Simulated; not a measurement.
# The band structure of KI

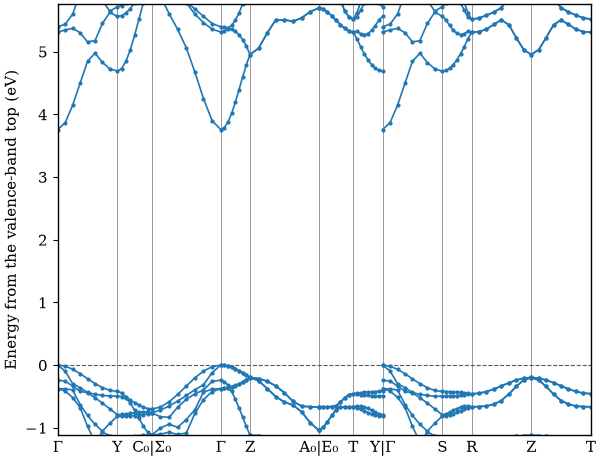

KI, hexagonal, space group P6₃/mmc (No. 194), a = 4.703 Å and c = 8.293 Å. The bands below were calculated with the LDA functional (a plane-wave cutoff of 420 eV and 6 × 6 × 4 k-points). Dots are the computed points. Zero is the top of the valence band.

Both band edges lie at Γ on this path. The smallest gap on the path, 3.76 eV, is a vertical one to within 0.01 eV. LDA as a rule gives too small a gap, so the measured one is probably larger. No spin–orbit coupling is included, which for I changes the bands noticeably. KI normally takes another structure (Fm3̄m).

| point | highest filled (eV) | lowest empty (eV) | difference (eV) |
| --- | --- | --- | --- |
| Γ | 0.00 | 3.76 | 3.76 |
| Y | −0.42 | 4.69 | 5.11 |
| C₀ | −0.70 | 6.07 | 6.77 |
| Σ₀ | −0.70 | 6.07 | 6.77 |
| Z | −0.20 | 4.96 | 5.15 |
| A₀ | −0.67 | 5.70 | 6.36 |
| E₀ | −0.67 | 5.70 | 6.36 |
| T | −0.46 | 5.31 | 5.77 |
| S | −0.42 | 4.69 | 5.11 |

Some of these levels lie outside the frame of the plot.

Run times and hardware (LDA, KI, 4 atoms, k-mesh 6×6×4, cutoff 420 eV), all on 2 threads of Arm Neoverse V2, shared host:

| run | dense mesh | wall time |
| --- | --- | --- |
| cell relaxation | – | 18 s |
| SCF, dense-mesh levels and bands, from a saved state | 10×10×6 | 18 s |
